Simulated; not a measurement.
# ε₂ of GaP by PBE, PBEsol and LDA

GaP (space group F4̄3m, No. 216), with a = 5.451 Å. The same cell was run with PBE, PBEsol and LDA on 10 × 10 × 10 k-points, from independent transitions between the bands. The plot shows ε₂.

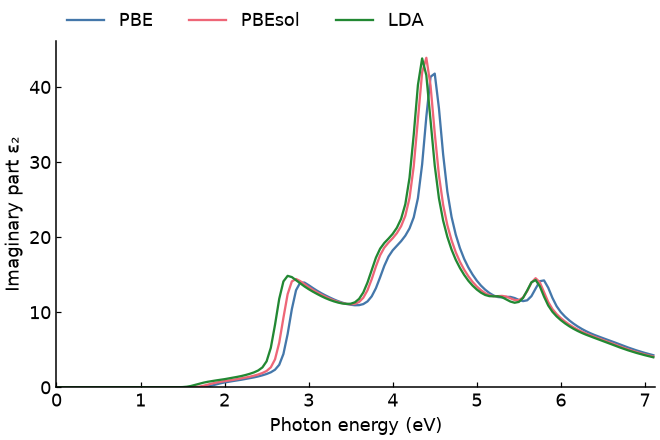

| functional | smallest vertical gap (eV) | ε∞ | one peak of ε₂ (eV) |
| --- | --- | --- | --- |
| PBE | 1.83 | 10.89 | 4.5 |
| PBEsol | 1.74 | 11.31 | 4.4 |
| LDA | 1.61 | 11.62 | 4.4 |

PBE opens the widest vertical gap, 1.83 eV, 0.22 eV more than LDA, and has the lowest ε∞. Moved up by 0.15 eV, the curve of LDA stays within 10 % of the tallest peak from that of PBE. Small bumps can be left over from the k-mesh. Excitons are missing, so measured absorption is stronger near its onset. Local fields are left out. With PBE the smallest gap of all, 1.59 eV on the mesh, is indirect; the weak absorption that sets in there needs phonons and is missing here. All of these functionals as a rule give too small a gap.

Values given without a source come from calculations.

What the underlying runs cost (SCF and optical response, GaP, 2 atoms, k-mesh 7×7×7, cutoff 420 eV, dense mesh 10×10×10), all on 4 threads of Arm Neoverse V2, shared host:

| level | wall time |
| --- | --- |
| PBE | 6.7 s |
| LDA | 6.7 s |
| PBEsol | 6.7 s |
